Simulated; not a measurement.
# Bond lengths in Sc₀.₁₉₄Al₀.₈₀₆N

A wurtzite-type alloy, Sc₀.₁₉₄Al₀.₈₀₆N, in a cell of 72 atoms. Calculated with the PBE functional (a plane-wave cutoff of 300 eV and 2 × 2 × 2 k-points). The mixed sites were filled with the most evenly mixed of several hundred random fillings, and cell and atoms were relaxed.

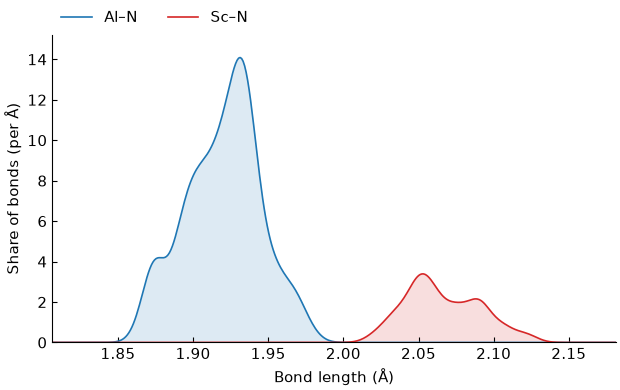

Al–N bonds average 1.920 Å and Sc–N bonds 2.066 Å. That is a difference of 0.15 Å between atoms that share one kind of site, so the atoms round them have to move. The mean over all bonds is 1.949 Å, though only 10 % of them come within 0.01 Å of it. The curves are smoothed by 0.007 Å.

The run (cell relaxation, PBE, Sc7Al29N36, 72 atoms, k-mesh 2×2×2, cutoff 300 eV) took 65 s on 8 threads of Intel Xeon at 2.70GHz, shared host.
